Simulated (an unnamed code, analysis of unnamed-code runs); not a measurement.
# The substitutional impurity Cu_La in LaNbO4 (C2/c) at charge −2, part 2 of 2

One charge state (−2) of a substitutional impurity in LaNbO4 (C2/c), run in a cell of 96 host atoms with 1 La taken out and 1 Cu put in.

unnamed code; plane-wave PAW DFT, LDA+U (3 eV); relaxation and single points of a defect supercell at fixed charge in a uniform background.

So far: The starting structure; Relaxation, LDA+U (3 eV).

### 2. Relaxation, LDA+U (3 eV) (continued)

Level of this step: plane-wave PAW DFT, LDA+U; relaxation of all atoms of a defect supercell at fixed charge in a uniform background (unnamed code).

The steps of the relaxation:

```tsv
step	energy less that of the first step (eV)	largest force component (eV/Å)
1	0.0000	2.9613
2	-1.9899	1.1375
3	-2.6045	0.5138
4	-2.8313	0.2809
5	-2.9034	0.2339
6	-2.9761	0.2590
7	-3.0073	0.2528
8	-3.0135	0.2464
9	-3.0237	0.0706
10	-3.0255	0.0156
11	-3.0256	0.0067
```

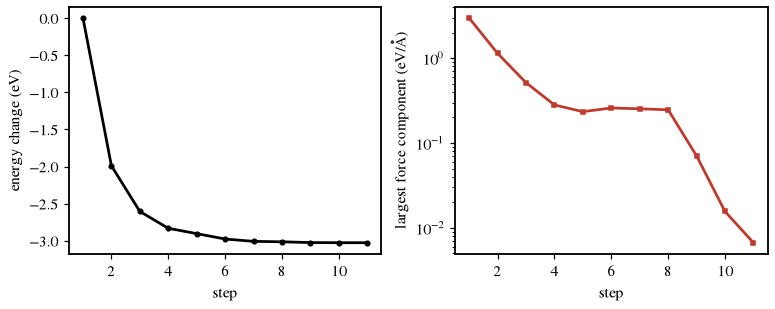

Energy and largest force along the relaxation.

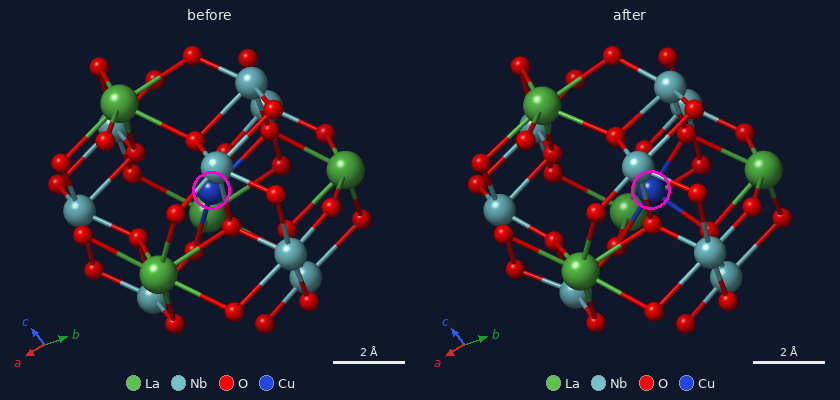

Before and after: the atoms that start within 5 Å of the centre. Cu51, which moves most, is ringed if it is among them.

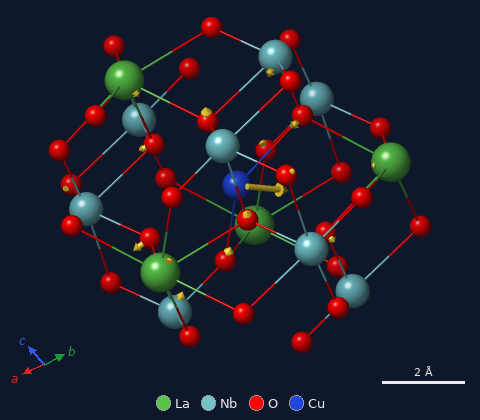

Displacements in the relaxation from the typed sites near the centre, exaggerated, the mean shift taken out; the longest in the cell stands for 0.78 Å.

The atoms that moved most (Å, from the sites as typed, ahead of the random displacement, the mean shift of all atoms taken out):

```tsv
atom	dx	dy	dz	length
Cu51	0.000	-0.780	0.000	0.780
O27	-0.143	0.103	-0.026	0.178
O79	0.143	0.101	0.024	0.177
O87	0.139	0.035	0.036	0.147
O81	-0.139	0.032	-0.036	0.147
Nb58	-0.132	-0.003	0.005	0.132
Nb11	0.130	-0.003	-0.005	0.130
O22	-0.079	0.073	-0.048	0.118
```

The largest force component ends at 0.0067 eV/Å, within the tolerance of 0.01 eV/Å. The energy fell by 3.03 eV, counted from the randomly displaced start.

Neighbours of Cu51 at the end:

```tsv
atom	distance (Å)
O45	2.039
O91	2.039
O81	2.107
O87	2.107
O67	2.980
O22	2.983
La5	3.294
La53	3.294
O79	3.310
O27	3.311
```

### 3. Single point on the relaxed structure

This run also reports how far each state near the gap is spread.

File qm2.point/input.yaml:

```yaml
crystal:
  checkpoint: "../qm2.relax_smeared.run"
  host: checkpoint
total_charge: -2
basis:
  ecutwfc: 420
  xc_grid: 2
hamiltonian:
  xc: lda
  hubbard: { sites: [{ species: Cu, l: d, u_eff: 3.0 }] }
kpoints:
  mp_grid: { grid: [1, 1, 1] }
scf:
  occupations: { method: fermi_dirac, width: 0.01 }
  max_iter: 80
output:
  forces: true
  eigenvalues: true
  charged_corrections:
    epsilon: [[5.2, 0.0, -0.27], [0.0, 4.83, 0.0], [-0.27, 0.0, 5.0]]
    static_epsilon: [[26.35, 0.0, -8.57], [0.0, 15.08, 0.0], [-8.57, 0.0, 22.95]]
    defect_position: [0.559274, 0.595363, 0.309274]
  eigenstates: { localisation: true }
  populations: true
  band_densities: [{ bands: [v1, v1] }, { bands: [c1, c1] }]
  write_density: true
  write_potential: true
  volumetric_format: npy
checkpoint:
  write: "../qm2.point.run"
  compress: false
  write_wavefunctions: false
  write_every: 100000
```

Started as:

```console
dft run input.yaml --threads 4 --pin off --max-ram 15073MiB --backend cpu --events-out ev --progress --plain --runs-dir out
```

Numbers of over 12 decimals in the logs are rounded to 6 here.

Output:

```text
[...]
crystal.checkpoint: the structure is that of <dir>, a `relax` run, at its step 11: its result, under lda at a charge of -2 e; 96 atoms read, 0 with a starting moment; no density is read with it (checkpoint.read); crystal.structure_sha256 for this input is
[...]
Crystal: 96 atoms, lattice volume = 1265.155 Å³
Basis set: ecut = 420 eV, 24725 PW (Γ), exchange–correlation on 180×150×180 points (8 copies of the dense FFT grid, shifted against one another)
Bands: 485, of which v1, the nominal top of the filled ones, is band 389 counted from 1 (388 counted from 0)
Symmetry: 1 space group operations
[...]
k-points: 1
[...]
SCF iter   1: F=—  HF=-204470.388336 eV  |F-HF|=—  |Δ(HF+E_count)|=         —  Δρ=7.43e-2  dr2=1.58e2  ethr=3.10e-3  ⟨swp⟩=5.0  Hψ=1607  notcnv=0
[...]
SCF iter  15: F=-204431.750759 eV  HF=-204431.750759 eV  |F-HF|=2.85e-8  |Δ(HF+E_count)|=   6.65e-7  Δρ=2.31e-6  dr2=7.21e-8  ethr=1.29e-11  ⟨swp⟩=23.0  Hψ=6077  notcnv=0
SCF 1 converged in 15 iterations: F = -204431.750759 eV  dr2 = 7.21e-8
[...]
SCF converged after 15 iterations
Free energy (F): -204431.750759 eV
[...]
Internal energy: -204431.750759 eV  (E = F + TS)
E sigma→0 (E₀):  -204431.750759 eV
Fermi energy:    11.820798 eV
[...]
--- Forces (eV/Å), atoms counted from 1 ---
  atom   1  La     0.00346787     0.00019100     0.00098854
  atom   2  La     0.00177133     0.00136800     0.00196218
  [... 8 atoms left out ...]
  atom  11  Nb    -0.00146412     0.00522077     0.00074923
  [... 10 atoms left out ...]
  atom  22  O     -0.00065101    -0.00082327    -0.00151975
  [... 4 atoms left out ...]
  atom  27  O      0.00027973    -0.00230364     0.00233363
  [... 17 atoms left out ...]
  atom  45  O      0.00023798     0.00177050    -0.00254378
  [... 5 atoms left out ...]
  atom  51  Cu    -0.00016272    -0.00102765     0.00144844
  [... 15 atoms left out ...]
  atom  67  O     -0.00060971    -0.00178457     0.00071989
  [... 11 atoms left out ...]
  atom  79  O      0.00129369    -0.00105028     0.00042142
  [... 1 atom left out ...]
  atom  81  O      0.00132123    -0.00029133     0.00079528
  [... 5 atoms left out ...]
  atom  87  O      0.00164413    -0.00267374    -0.00198129
  [... 3 atoms left out ...]
  atom  91  O      0.00162233     0.00222062    -0.00118624
  [... 5 atoms left out ...]
  max |Σ_I F_I| component: 3.32e-6 eV/Å
[...]
F Makov-Payne    = n/a  (the rows are of the electrons' constant alone; dft place-levels tells what screens the charge)
[...]
--- Band table (eV) ---
[...]
Occupation matrices written to <dir>
--- Löwdin populations: 96 sites ---
  site symbol       q [e]
     0     La     10.1555
     1     La     10.1515
  [... 8 atoms left out ...]
    10     Nb     11.5604
  [... 10 atoms left out ...]
    21      O      6.5855
  [... 4 atoms left out ...]
    26      O      6.5654
  [... 17 atoms left out ...]
    44      O      6.5453
  [... 5 atoms left out ...]
    50     Cu     18.2272
  [... 15 atoms left out ...]
    66      O      6.5852
  [... 11 atoms left out ...]
    78      O      6.5665
  [... 1 atom left out ...]
    80      O      6.5643
  [... 5 atoms left out ...]
    86      O      6.5638
  [... 3 atoms left out ...]
    90      O      6.5455
  [... 5 atoms left out ...]
  spilling = 0.003914 (of n_electrons = 778.000000)
--- Band densities, each state counted as filled ---
  window                                       electrons  max residual (eV)  cut levels
  bands: [v1, v1]                               2.000000             1.3e-9           0
  bands: [c1, c1]                               2.000000             1.3e-4           0
```

The job ended after 45 s (4 threads of Arm Neoverse V1, shared host; peak memory 2.2 GiB).

From eigenstates.tsv, first k-point; energies on the run's zero. The participation number counts the atoms that a state is spread over, of 96; bands count from 0.

```tsv
spin	band	energy (eV)	occupation	participation	largest share on	share
both	383	9.128	2.00	52.8	O92	0.04
both	384	9.758	2.00	1.5	Cu51	0.81
both	385	9.802	2.00	1.5	Cu51	0.81
both	386	9.920	2.00	1.6	Cu51	0.78
both	387	10.302	2.00	1.8	Cu51	0.75
both	388	10.907	2.00	2.0	Cu51	0.69
both	389	12.735	0.00	40.5	Nb60	0.05
both	390	12.890	0.00	22.7	Nb60	0.10
both	391	12.905	0.00	23.5	Nb16	0.12
both	392	13.002	0.00	21.6	Nb57	0.12
both	393	13.072	0.00	16.9	Nb13	0.20
```

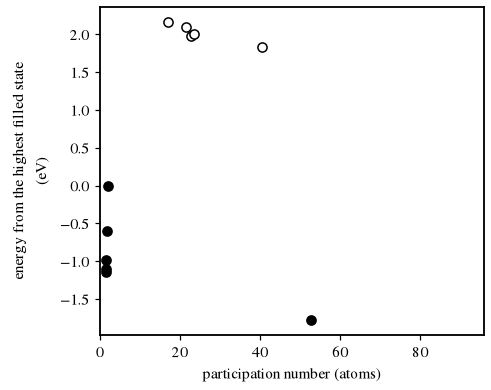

States next to the filling edge at the first k-point: energy against spread. Filled marks are occupied, open marks empty.

Under LDA+U (3 eV) at the zone centre alone, the highest filled state is spread over 2 of 96 atoms, and the lowest empty one, 1.83 eV above it, is spread over 41 of 96 atoms.

Valence electrons by atom (Löwdin), nearest atoms first, with the excess over far atoms of the same element, which can also hold differences between inequivalent host sites (the log counts sites from 0):

```tsv
atom	distance from the centre (Å)	electrons	excess
Cu51	0.78	18.227	-
O87	2.25	6.564	0.012
O81	2.26	6.564	0.013
O67	2.53	6.585	0.033
O22	2.53	6.586	0.034
O45	2.54	6.545	-0.006
O91	2.54	6.545	-0.006
O27	2.71	6.565	0.014
```

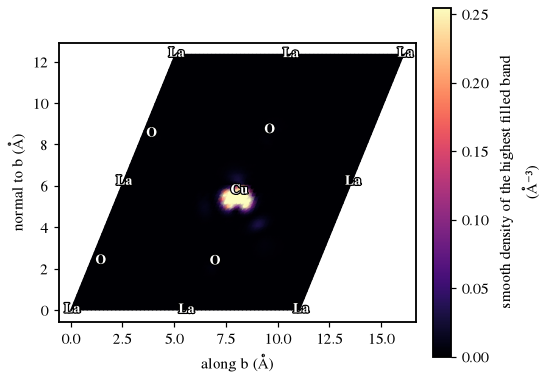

Smooth density of the highest filled band in the bc plane at fractional x = 0.559, through the centre, with atoms of La and O and Cu within 0.45 Å of it.

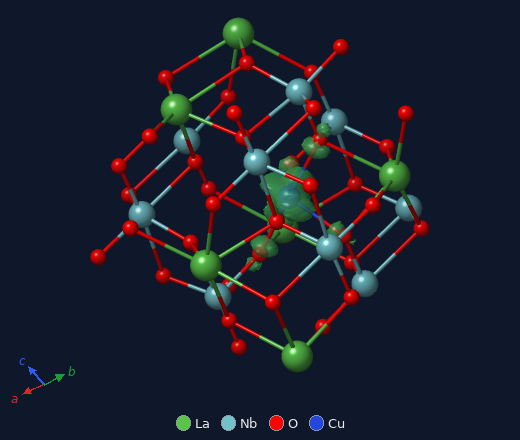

Surface of smooth density of the highest filled band = 0.073 Å⁻³, which holds about 70 % of the integral of its size. Atoms within 5.5 Å of the centre are drawn.

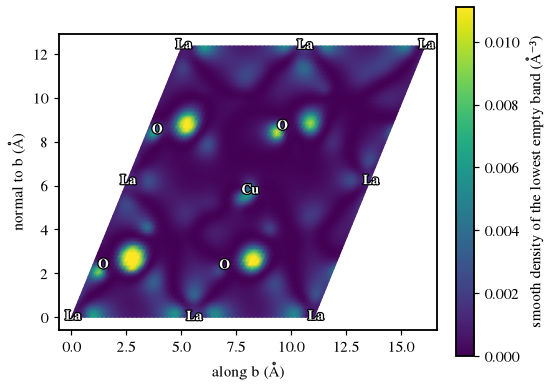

Smooth density of the lowest empty band in the bc plane at fractional x = 0.559, through the centre, with atoms of La and O and Cu within 0.45 Å of it.

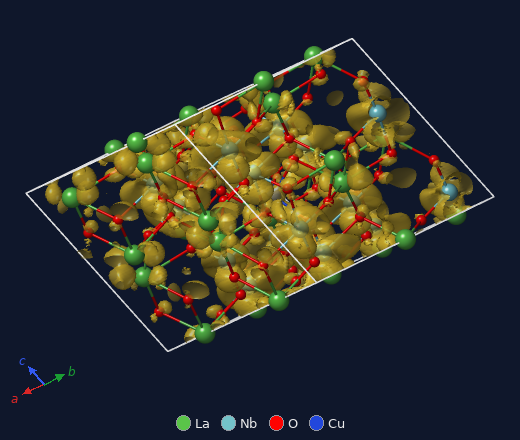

Surface of smooth density of the lowest empty band = 0.0023 Å⁻³, which holds about 70 % of the integral of its size. Bonds to atoms that aren't drawn are left out.

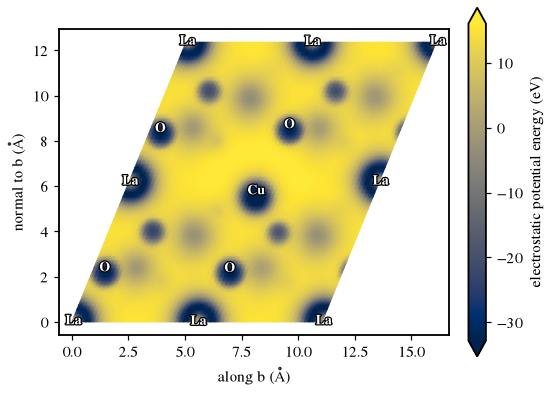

Electrostatic potential energy in the bc plane at fractional x = 0.559, through the centre, with atoms of La and O and Cu within 0.45 Å of it. With pseudopotentials it is smooth inside the atoms' cores, unlike the true potential.

From the caveats of place-levels on the LDA+U (3 eV) run of this state at the zone centre alone, each cut to its opening words:

- charge −2: it parts from the run at its places by a charge that spreads by about 2.4 Å along one vector (1.6 Å or more is wide), by its potential at epsilon [[5.2, 0, [...]
- charge −2: its only k-point is the zone centre, where a defect's energies can be off by tenths of an eV or more
- charge −2: its displacements don't fall off away from the defect: farther atoms stand 0.018 Å off the host's places

### 4. What came out

```
charge                                                                 : −2
total moment                                                           : none, the run has no spin polarisation
energy gained in the first finished relaxation of this state as set up : 3.03 eV, from the randomly displaced start
largest displacement from the ideal sites                              : 0.78 Å
neighbours of Cu51                                                     : O 2.04, O 2.04, O 2.11, O 2.11, O 2.98, O 2.98 Å
move of Cu51 off its site                                              : 0.78 Å
highest filled state at the first k-point                              : spread over 2 of 96 atoms
lowest empty state at the first k-point                                : 1.83 eV above it, spread over 41 of 96 atoms
```

**Reading.** At charge −2 the cell relaxes by 3.03 eV from its start (a figure that depends in part on that start) in its first finished relaxation; after the last one (LDA+U (3 eV)) atoms stand up to 0.78 Å from the ideal sites; at the first k-point the highest filled state is spread over 2 of 96 atoms and the lowest empty one lies 1.83 eV above it. place-levels (LDA+U) holds charge −2 at 0 μB. The energy fell by 3.026 eV from the randomly displaced start; against the sites as typed, Cu51 ends farthest off, by 0.78 Å, once the mean shift is taken out. Cu51 ends 0.78 Å from where it was put, so the defect's name tells the start alone. Against a neutral run at the same places, place-levels reads the difference in charge as wide (2.43 Å where it is widest against the cell, wide from 1.60 Å); the carrier so read can be that of either run. Keep in mind: sampling at the zone centre alone can move energies of charged and open-shell states by tenths of an eV or more in cells of this size; the impurity's levels and spin depend on the U chosen (Cu d 3.0 eV); spin–orbit coupling, which can matter with heavy atoms, is left out.

[Logs are printed without paths, hosts, clocks, repeated set-up lines and the standing remarks that a program may print on its own settings, such as how far it seeks lower states.]

[Hosts, paths, dates, database ids (printed as entryN), source tags and the programs' standing remarks are cut or masked in the printed files.]

[A defect's name tells the site on which it was built; relaxed atoms can leave that site.]

[For some hosts the program warned that the k-mesh of the response run may be too coarse for force constants and the static dielectric constant; such warnings are not shown here.]
